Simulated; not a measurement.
GaP: geometry relaxation (part 1 of 2)

- system: GaP (F-43m, 2 atoms in the cell)
- method: DFT PBEsol, scalar-relativistic, plane waves, PAW, no spin polarisation

The structure derives from an entry of the Crystallography Open Database. It belongs to a series of runs on one base structure; here: relaxed at 25 GPa.

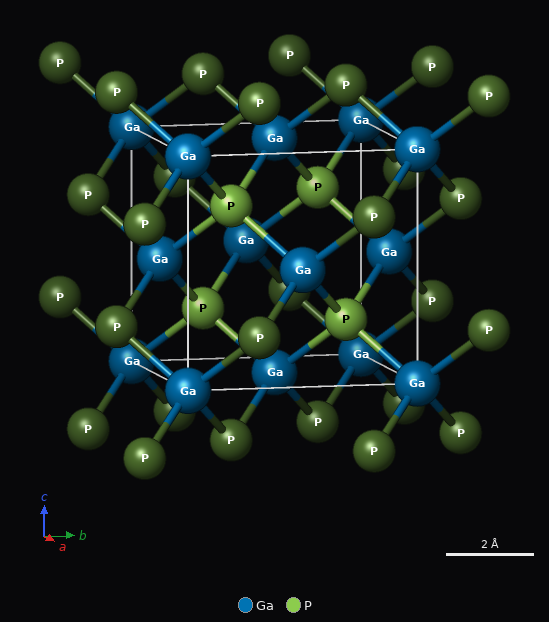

Fig. 1: The input geometry (ball-and-stick view of the cell 4 times as large as that of the calculation, set on its symmetry axes, seen slightly off an axis; neighbours outside the cell are drawn fainter).

### Input file
```yaml
crystal:
  lattice:
    - [0.0, 2.7192250973, 2.7192250973]
    - [2.7192250973, 0.0, 2.7192250973]
    - [2.7192250973, 2.7192250973, 0.0]
  atoms:
    - { symbol: Ga, position: [0.0, 0.0, 0.0] }
    - { symbol: P, position: [0.75, 0.75, 0.75] }
basis:
  ecutwfc: 420
kpoints:
  mp_grid: { grid: [8, 8, 8] }
hamiltonian:
  xc: pbesol
scf:
  occupations: { method: fixed }
output:
  forces: true
  stress: true
  eigenvalues: true
  write_density: true
  write_potential: true
  elf: true
  volumetric_format: npy
relax:
  adjacent_minimum: "off"
  f_tol: 0.001
  max_steps: 60
  cell: { stress_tol: 0.02, p_target: 25.0 }
```

Machine: 1 thread of Intel Xeon @ 2.50GHz (Skylake/Cascade Lake), 189 GiB of memory available, shared host.

Launched with:
```bash
dft run input.yaml --threads 1 --pin off --max-ram 3072MiB --backend cpu --events-out ev --progress --plain --runs-dir out
```

### The program's output
```
Engine: dft, x86_64-unknown-linux-gnu
Pseudopotentials: kind: paw
Pseudopotential: Ga, paw, valence charge 13, recommended cutoff 420 eV (normal), Ga.paw
Pseudopotential: P, paw, valence charge 5, recommended cutoff 420 eV (normal), P.paw
Functional definition: PBEsol
  exchange = pbesol_x
  correlation = pbesol_c
Crystal: 2 atoms, lattice volume = 40.213 Å³
Basis set: ecut = 420 eV, 749 PW (Γ), exchange–correlation on 54×54×54 points (8 copies of the dense FFT grid, shifted against one another)
Bands: 13, of which v1, the nominal top of the filled ones, is band 9 counted from 1 (8 counted from 0)
Symmetry: 24 space group operations
Space group: F-43m (ITA 216), of the structure as read, at distance tolerance 3.4e-5 Å
k-points: 29 of 512 (time reversal used)
Non-local potential: Ga, projectors of the file, l = 0: 2, l = 1: 2, l = 2: 3, l = 3: 1
Non-local potential: P, projectors of the file, l = 0: 2, l = 1: 2, l = 2: 2
PAW form: soft (Blöchl's): semilocal exchange-correlation on the pseudo side does not see the compensation charge
PAW frozen core: Ga, regenerated for the run's functional, and the local potential with it (the file was generated under x = pbe(κ = 0.804, μ = 0.2195149727645171), c = pbe(β = 0.06672455060314922))
PAW frozen core: P, regenerated for the run's functional, and the local potential with it (the file was generated under x = pbe(κ = 0.804, μ = 0.2195149727645171), c = pbe(β = 0.06672455060314922))
PAW one-centre angular grid: Ga, 590 points (default); XC on 64 Gauss nodes
PAW one-centre angular grid: P, 110 points (default); XC on 64 Gauss nodes
Initial density: superposition of atomic densities (neutral atoms: chi_scale 0, normalization atom), corrected by the library's trained network
Initial wavefunctions: pseudopotential atomic-orbital guess
Functional: x = pbesol(κ = 0.804, μ = 0.12345679012345678), c = pbesol(β = 0.046)
SCF iter   1: F=—  HF=-4484.059753 eV  |F-HF|=—  |Δ(HF+E_count)|=         —  Δρ=4.45e-3  dr2=1.29e-2  ethr=1.77e-3  ⟨swp⟩=5.0  Hψ=1996  notcnv=0  defer=51
preconditioner: auto → none  [insulator: Δε(μ)=1.438 eV  Ē_g=15.463 eV  n_scr=14 (ndim 8)  ℏωp=24.8 eV  f_vac=0.011  ε∞_Penn≈3.6]
SCF iter   2: F=—  HF=-4484.054943 eV  |F-HF|=—  |Δ(HF+E_count)|=   4.81e-3  Δρ=1.72e-3  dr2=9.43e-4  ethr=7.19e-5  ⟨swp⟩=2.8  Hψ=789  notcnv=0  defer=56
SCF iter   3: F=—  HF=-4484.054780 eV  |F-HF|=—  |Δ(HF+E_count)|=   1.63e-4  Δρ=5.04e-4  dr2=1.14e-4  ethr=5.24e-6  ⟨swp⟩=2.7  Hψ=734  notcnv=0  defer=55
SCF iter   4: F=—  HF=-4484.054752 eV  |F-HF|=—  |Δ(HF+E_count)|=   2.84e-5  Δρ=2.52e-4  dr2=1.74e-5  ethr=6.34e-7  ⟨swp⟩=2.0  Hψ=691  notcnv=0  defer=53
SCF iter   5: F=—  HF=-4484.054763 eV  |F-HF|=—  |Δ(HF+E_count)|=   1.11e-5  Δρ=3.81e-5  dr2=3.12e-7  ethr=9.67e-8  ⟨swp⟩=2.0  Hψ=472  notcnv=0  defer=44
SCF iter   6: F=-4484.054763 eV  HF=-4484.054764 eV  |F-HF|=1.25e-8  |Δ(HF+E_count)|=   3.46e-7  Δρ=7.73e-6  dr2=1.29e-8  ethr=5.56e-10  ⟨swp⟩=12.9  Hψ=3194  notcnv=0
SCF 1 converged in 6 iterations: F = -4484.054763 eV  dr2 = 1.29e-8
  greatest PAW one-centre occupation: 0.994 electrons in one spin orbital (limit 2), on the Ga atom at site 0 (counted from 0), in its partial waves of l = 2
relax step   1: F+E_penalty+E_count = -4484.05476349 eV  Δ(F+E_penalty+E_count) = +0.000e0 eV  max|allowed force component| = 2.498e-16 eV/Å  Δτ_max = 0.0000 Å  P = +0.001 GPa  Ω = 40.213 Å³  (6 SCF iters, dr2 threshold 1.00e-7 eV, accepted)
Crystal: 2 atoms, lattice volume = 34.614 Å³
Basis set: ecut = 420 eV, 645 PW (Γ), exchange–correlation on 54×54×54 points (8 copies of the dense FFT grid, shifted against one another)
Initial density: handed on by an earlier stage of this run
Initial wavefunctions: those handed on with the density
iter 1 solved again at ethr=1.93e-4 eV; its pass at ethr=3.10e-3 eV (dr2=3.47e-2 eV) is discarded
SCF iter   1: F=—  HF=-4483.795269 eV  |F-HF|=—  |Δ(HF+E_count)|=         —  Δρ=9.06e-3  dr2=3.49e-2  ethr=1.93e-4  ⟨swp⟩=1.7  Hψ=2496  notcnv=0  defer=45
preconditioner: auto → none  [insulator: Δε(μ)=1.242 eV  Ē_g=16.143 eV  n_scr=14 (ndim 8)  ℏωp=26.8 eV  f_vac=0.000  ε∞_Penn≈3.8]
SCF iter   2: F=—  HF=-4483.785396 eV  |F-HF|=—  |Δ(HF+E_count)|=   9.87e-3  Δρ=3.27e-3  dr2=3.27e-3  ethr=1.93e-4  ⟨swp⟩=2.9  Hψ=579  notcnv=0  defer=53
SCF iter   3: F=—  HF=-4483.785148 eV  |F-HF|=—  |Δ(HF+E_count)|=   2.48e-4  Δρ=1.34e-3  dr2=4.25e-4  ethr=1.82e-5  ⟨swp⟩=3.4  Hψ=720  notcnv=0  defer=55
SCF iter   4: F=—  HF=-4483.785096 eV  |F-HF|=—  |Δ(HF+E_count)|=   5.19e-5  Δρ=3.22e-4  dr2=2.35e-5  ethr=2.36e-6  ⟨swp⟩=2.0  Hψ=707  notcnv=0  defer=50
SCF iter   5: F=—  HF=-4483.785082 eV  |F-HF|=—  |Δ(HF+E_count)|=   1.45e-5  Δρ=8.75e-5  dr2=1.50e-6  ethr=1.31e-7  ⟨swp⟩=2.0  Hψ=648  notcnv=0  defer=45
SCF iter   6: F=-4483.785083 eV  HF=-4483.785083 eV  |F-HF|=1.76e-8  |Δ(HF+E_count)|=   1.33e-6  Δρ=9.71e-6  dr2=1.86e-8  ethr=1.11e-9  ⟨swp⟩=13.2  Hψ=3308  notcnv=0
SCF 2 converged in 6 iterations: F = -4483.785083 eV  dr2 = 1.86e-8
  Residual-converged pass: ⟨swp⟩=1.0  Hψ=493  notcnv=0  max |occ|·‖R‖ = 7.1e-9 eV (tolerance 1.0e-8 eV)  dr2=1.86e-8  dr2_onsite=3.02e-9  max |Δocc| = 0.0e0
relax step   2: F+E_penalty+E_count = -4483.78508299 eV  Δ(F+E_penalty+E_count) = +2.697e-1 eV  max|allowed force component| = 1.527e-16 eV/Å  Δτ_max = 0.0000 Å  P = +17.744 GPa  Ω = 34.614 Å³  energy of the carried Pulay correction = +1.563e-3 eV  (6 SCF iters, dr2 threshold 2.00e-7 eV, accepted)
Crystal: 2 atoms, lattice volume = 32.753 Å³
iter 1 solved again at ethr=3.43e-5 eV; its pass at ethr=3.10e-3 eV (dr2=6.17e-3 eV) is discarded
SCF iter   1: F=—  HF=-4483.528016 eV  |F-HF|=—  |Δ(HF+E_count)|=         —  Δρ=4.13e-3  dr2=6.16e-3  ethr=3.43e-5  ⟨swp⟩=2.0  Hψ=2419  notcnv=0  defer=50
preconditioner: auto → none  [insulator: Δε(μ)=1.029 eV  Ē_g=16.433 eV  n_scr=8 (ndim 8)  ℏωp=27.5 eV  f_vac=0.000  ε∞_Penn≈3.8]
SCF iter   2: F=—  HF=-4483.526244 eV  |F-HF|=—  |Δ(HF+E_count)|=   1.77e-3  Δρ=1.37e-3  dr2=5.37e-4  ethr=3.42e-5  ⟨swp⟩=2.4  Hψ=562  notcnv=0  defer=53
SCF iter   3: F=—  HF=-4483.526188 eV  |F-HF|=—  |Δ(HF+E_count)|=   5.56e-5  Δρ=7.33e-4  dr2=1.06e-4  ethr=2.98e-6  ⟨swp⟩=2.0  Hψ=703  notcnv=0  defer=53
SCF iter   4: F=—  HF=-4483.526156 eV  |F-HF|=—  |Δ(HF+E_count)|=   3.16e-5  Δρ=1.28e-4  dr2=4.16e-6  ethr=5.90e-7  ⟨swp⟩=2.0  Hψ=701  notcnv=0  defer=50
SCF iter   5: F=—  HF=-4483.526156 eV  |F-HF|=—  |Δ(HF+E_count)|=   2.41e-7  Δρ=3.87e-5  dr2=2.50e-7  ethr=2.31e-8  ⟨swp⟩=2.0  Hψ=634  notcnv=0  defer=49
SCF iter   6: F=-4483.526157 eV  HF=-4483.526157 eV  |F-HF|=3.80e-10  |Δ(HF+E_count)|=   2.76e-7  Δρ=2.17e-6  dr2=1.01e-9  ethr=1.11e-9  ⟨swp⟩=13.4  Hψ=3227  notcnv=0
SCF 3 converged in 6 iterations: F = -4483.526157 eV  dr2 = 1.01e-9
relax step   3: F+E_penalty+E_count = -4483.52615652 eV  Δ(F+E_penalty+E_count) = +2.589e-1 eV  max|allowed force component| = 1.342e-16 eV/Å  Δτ_max = 0.0000 Å  P = +27.342 GPa  Ω = 32.753 Å³  energy of the carried Pulay correction = +2.136e-3 eV  (6 SCF iters, dr2 threshold 2.00e-7 eV, accepted)
Crystal: 2 atoms, lattice volume = 33.188 Å³
iter 1 solved again at ethr=2.40e-6 eV; its pass at ethr=3.10e-3 eV (dr2=4.33e-4 eV) is discarded
SCF iter   1: F=—  HF=-4483.597043 eV  |F-HF|=—  |Δ(HF+E_count)|=         —  Δρ=1.03e-3  dr2=3.87e-4  ethr=2.40e-6  ⟨swp⟩=2.9  Hψ=2326  notcnv=0  defer=51
preconditioner: auto → none  [insulator: Δε(μ)=1.018 eV  Ē_g=16.401 eV  n_scr=14 (ndim 8)  ℏωp=27.3 eV  f_vac=0.000  ε∞_Penn≈3.8]
SCF iter   2: F=—  HF=-4483.596934 eV  |F-HF|=—  |Δ(HF+E_count)|=   1.08e-4  Δρ=3.41e-4  dr2=3.38e-5  ethr=2.15e-6  ⟨swp⟩=2.0  Hψ=549  notcnv=0  defer=52
SCF iter   3: F=—  HF=-4483.596930 eV  |F-HF|=—  |Δ(HF+E_count)|=   4.32e-6  Δρ=1.74e-4  dr2=6.23e-6  ethr=1.88e-7  ⟨swp⟩=2.1  Hψ=622  notcnv=0  defer=34
SCF iter   4: F=—  HF=-4483.596929 eV  |F-HF|=—  |Δ(HF+E_count)|=   1.44e-6  Δρ=3.23e-5  dr2=2.49e-7  ethr=3.46e-8  ⟨swp⟩=2.0  Hψ=625  notcnv=0  defer=34
SCF iter   5: F=-4483.596929 eV  HF=-4483.596928 eV  |F-HF|=1.85e-8  |Δ(HF+E_count)|=   2.62e-8  Δρ=1.00e-5  dr2=1.72e-8  ethr=1.11e-9  ⟨swp⟩=12.7  Hψ=3232  notcnv=0
SCF 4 converged in 5 iterations: F = -4483.596929 eV  dr2 = 1.72e-8
  Residual-converged pass: ⟨swp⟩=1.0  Hψ=494  notcnv=0  max |occ|·‖R‖ = 7.0e-9 eV (tolerance 1.0e-8 eV)  dr2=1.72e-8  dr2_onsite=4.11e-9  max |Δocc| = 0.0e0
relax step   4: F+E_penalty+E_count = -4483.59692850 eV  Δ(F+E_penalty+E_count) = -7.077e-2 eV  max|allowed force component| = 1.342e-16 eV/Å  Δτ_max = 0.0000 Å  P = +24.870 GPa  Ω = 33.188 Å³  energy of the carried Pulay correction = +1.999e-3 eV  (5 SCF iters, dr2 threshold 2.00e-7 eV, accepted)
Crystal: 2 atoms, lattice volume = 33.165 Å³
iter 1 solved again at ethr=6.33e-9 eV; its pass at ethr=3.10e-3 eV (dr2=1.14e-6 eV) is discarded
SCF iter   1: F=—  HF=-4483.593326 eV  |F-HF|=—  |Δ(HF+E_count)|=         —  Δρ=5.62e-5  dr2=1.06e-6  ethr=6.33e-9  ⟨swp⟩=2.0  Hψ=2129  notcnv=0
preconditioner: auto → none  [insulator: Δε(μ)=1.026 eV  Ē_g=16.396 eV  n_scr=14 (ndim 8)  ℏωp=27.4 eV  f_vac=0.000  ε∞_Penn≈3.8]
SCF iter   2: F=—  HF=-4483.593326 eV  |F-HF|=—  |Δ(HF+E_count)|=   1.97e-7  Δρ=1.82e-5  dr2=8.38e-8  ethr=5.87e-9  ⟨swp⟩=2.0  Hψ=482  notcnv=0
SCF iter   3: F=-4483.593326 eV  HF=-4483.593326 eV  |F-HF|=1.48e-8  |Δ(HF+E_count)|=   2.41e-8  Δρ=9.09e-6  dr2=1.52e-8  ethr=2.35e-10  ⟨swp⟩=10.4  Hψ=3079  notcnv=0
SCF 5 converged in 3 iterations: F = -4483.593326 eV  dr2 = 1.52e-8
relax step   5: F+E_penalty+E_count = -4483.59332600 eV  Δ(F+E_penalty+E_count) = +3.602e-3 eV  max|allowed force component| = 1.434e-16 eV/Å  Δτ_max = 0.0000 Å  P = +24.998 GPa  Ω = 33.165 Å³  energy of the carried Pulay correction = +2.007e-3 eV  (3 SCF iters, dr2 threshold 4.23e-8 eV, accepted)
Basis set: ecut = 420 eV, 645 PW (Γ), exchange–correlation on 50×50×50 points (8 copies of the dense FFT grid, shifted against one another)
Initial wavefunctions: pseudopotential atomic-orbital guess (no wavefunctions were taken with the density)
iter 1 solved again at ethr=8.92e-8 eV; its pass at ethr=3.10e-3 eV (dr2=1.61e-5 eV) is discarded
SCF iter   1: F=—  HF=-4483.591941 eV  |F-HF|=—  |Δ(HF+E_count)|=         —  Δρ=2.15e-4  dr2=4.26e-6  ethr=8.92e-8  ⟨swp⟩=3.6  Hψ=3181  notcnv=0  defer=55
preconditioner: auto → none  [insulator: Δε(μ)=1.026 eV  Ē_g=16.395 eV  n_scr=14 (ndim 8)  ℏωp=27.4 eV  f_vac=0.000  ε∞_Penn≈3.8]
SCF iter   2: F=—  HF=-4483.591941 eV  |F-HF|=—  |Δ(HF+E_count)|=   6.54e-8  Δρ=1.59e-4  dr2=3.11e-6  ethr=2.37e-8  ⟨swp⟩=2.0  Hψ=522  notcnv=0  defer=48
SCF iter   3: F=—  HF=-4483.591945 eV  |F-HF|=—  |Δ(HF+E_count)|=   4.08e-6  Δρ=4.06e-5  dr2=4.63e-7  ethr=1.73e-8  ⟨swp⟩=2.0  Hψ=625  notcnv=0  defer=45
SCF iter   4: F=—  HF=-4483.591946 eV  |F-HF|=—  |Δ(HF+E_count)|=   4.97e-7  Δρ=5.46e-6  dr2=3.76e-9  ethr=2.57e-9  ⟨swp⟩=2.0  Hψ=636  notcnv=0  defer=44
SCF iter   5: F=—  HF=-4483.591946 eV  |F-HF|=—  |Δ(HF+E_count)|=   1.20e-9  Δρ=1.51e-6  dr2=2.41e-10  ethr=2.09e-11  ⟨swp⟩=2.0  Hψ=629  notcnv=0  defer=44
SCF iter   6: F=—  HF=-4483.591946 eV  |F-HF|=—  |Δ(HF+E_count)|=  2.29e-10  Δρ=2.01e-7  dr2=3.67e-12  ethr=1.34e-12  ⟨swp⟩=2.8  Hψ=644  notcnv=0  defer=44
SCF iter   7: F=-4483.591946 eV  HF=-4483.591946 eV  |F-HF|=1.82e-12  |Δ(HF+E_count)|=  7.28e-12  Δρ=9.68e-9  dr2=1.77e-14  ethr=1.00e-12  ⟨swp⟩=9.6  Hψ=2280  notcnv=0
SCF 6 converged in 7 iterations: F = -4483.591946 eV  dr2 = 1.77e-14
relax step   6: F+E_penalty+E_count = -4483.59194599 eV  Δ(F+E_penalty+E_count) = +1.380e-3 eV  max|allowed force component| = 1.804e-16 eV/Å  Δτ_max = 0.0000 Å  P = +24.968 GPa  Ω = 33.165 Å³  stress off target by 3.24e-2 GPa  SCF on the basis re-selected at this cell (its energy is not comparable with the rows above)  (7 SCF iters)
basis re-selected at this cell: Δ(F+E_penalty+E_count) = +1.380e-3 eV, ΔP = -0.030 GPa vs the last step (what re-selecting the basis moved, of the pressure what is left beyond the Pulay correction that the steps carried, after the strain that the cell walked since its last selection, with what the two solves' SCF thresholds leave and, on support functions, any second-order correction that the steps lacked; it is no measure of the basis error at this ecutwfc). The dense FFT grid was sized anew with the basis: this SCF ran on 25×25×25 points, the steps before it on 27×27×27, so part of this shift can come from that change (see relax.cell in the input reference). This SCF's stress stands 3.24e-2 GPa from its target on what of the cell is left free (relax.cell.stress_tol is 2.00e-2 GPa) and its largest allowed force component is 1.80e-16 eV/Å (relax.f_tol is 1.00e-3 eV/Å): not within both, so this SCF does not close the relaxation
Crystal: 2 atoms, lattice volume = 33.159 Å³
iter 1 solved again at ethr=3.99e-10 eV; its pass at ethr=3.10e-3 eV (dr2=7.18e-8 eV) is discarded
SCF iter   1: F=—  HF=-4483.591036 eV  |F-HF|=—  |Δ(HF+E_count)|=         —  Δρ=1.36e-5  dr2=6.71e-8  ethr=3.99e-10  ⟨swp⟩=2.0  Hψ=2134  notcnv=0
preconditioner: auto → none  [insulator: Δε(μ)=1.025 eV  Ē_g=16.396 eV  n_scr=14 (ndim 8)  ℏωp=27.4 eV  f_vac=0.000  ε∞_Penn≈3.8]
SCF iter   2: F=—  HF=-4483.591035 eV  |F-HF|=—  |Δ(HF+E_count)|=   6.55e-7  Δρ=4.54e-6  dr2=5.96e-9  ethr=3.73e-10  ⟨swp⟩=2.0  Hψ=484  notcnv=0
SCF iter   3: F=-4483.591035 eV  HF=-4483.591035 eV  |F-HF|=8.21e-10  |Δ(HF+E_count)|=  6.08e-10  Δρ=2.25e-6  dr2=1.04e-9  ethr=1.45e-11  ⟨swp⟩=8.1  Hψ=2493  notcnv=0
SCF 7 converged in 3 iterations: F = -4483.591035 eV  dr2 = 1.04e-9
relax step   7: F+E_penalty+E_count = -4483.59103536 eV  Δ(F+E_penalty+E_count) = +9.106e-4 eV  max|allowed force component| = 1.619e-16 eV/Å  Δτ_max = 0.0000 Å  P = +25.000 GPa  Ω = 33.159 Å³  energy of the carried Pulay correction = +2.125e-6 eV  (3 SCF iters, dr2 threshold 2.62e-9 eV, accepted)
iter 1 solved again at ethr=1.01e-7 eV; its pass at ethr=3.10e-3 eV (dr2=1.82e-5 eV) is discarded
SCF iter   1: F=—  HF=-4483.591032 eV  |F-HF|=—  |Δ(HF+E_count)|=         —  Δρ=2.32e-6  dr2=1.39e-9  ethr=1.01e-7  ⟨swp⟩=3.6  Hψ=3182  notcnv=0  defer=55
eigensolver tolerance schedule: the retry pair's looser diagonalisation over-reported the residual by 13082.85 of it (diagonalisation noise at 0.74 of the residual, at the tolerance the schedule requests for it); recorded, not acted on — ethr = c·dr2/N_el stays at c = 1.0e-1
SCF iter   2: F=—  HF=-4483.591030 eV  |F-HF|=—  |Δ(HF+E_count)|=   1.28e-6  Δρ=1.13e-6  dr2=3.93e-10  ethr=7.71e-12  ⟨swp⟩=3.4  Hψ=795  notcnv=0  defer=47
SCF iter   3: F=—  HF=-4483.591030 eV  |F-HF|=—  |Δ(HF+E_count)|=  7.00e-11  Δρ=6.21e-7  dr2=6.95e-11  ethr=2.18e-12  ⟨swp⟩=3.0  Hψ=641  notcnv=0  defer=47
SCF iter   4: F=—  HF=-4483.591030 eV  |F-HF|=—  |Δ(HF+E_count)|=  1.91e-11  Δρ=1.74e-7  dr2=8.07e-12  ethr=1.00e-12  ⟨swp⟩=2.0  Hψ=608  notcnv=0  defer=47
SCF iter   5: F=-4483.591030 eV  HF=-4483.591030 eV  |F-HF|=2.73e-12  |Δ(HF+E_count)|=  5.46e-12  Δρ=1.00e-7  dr2=3.18e-12  ethr=1.00e-12  ⟨swp⟩=9.9  Hψ=2409  notcnv=0
SCF 8 converged in 5 iterations: F = -4483.591030 eV  dr2 = 3.18e-12
relax step   8: F+E_penalty+E_count = -4483.59103026 eV  Δ(F+E_penalty+E_count) = +5.099e-6 eV  max|allowed force component| = 1.249e-16 eV/Å  Δτ_max = 0.0000 Å  P = +25.000 GPa  Ω = 33.159 Å³  stress off target by 1.20e-6 GPa  SCF on the basis re-selected at this cell (its energy is not comparable with the rows above)  (5 SCF iters)
```

The PBEsol cell relaxation behind this (2 atoms in its input) needed 38 s on one thread of Intel Xeon at 2.5 GHz (Skylake/Cascade Lake). The machine was shared, so the time is rough. The program was a development build.
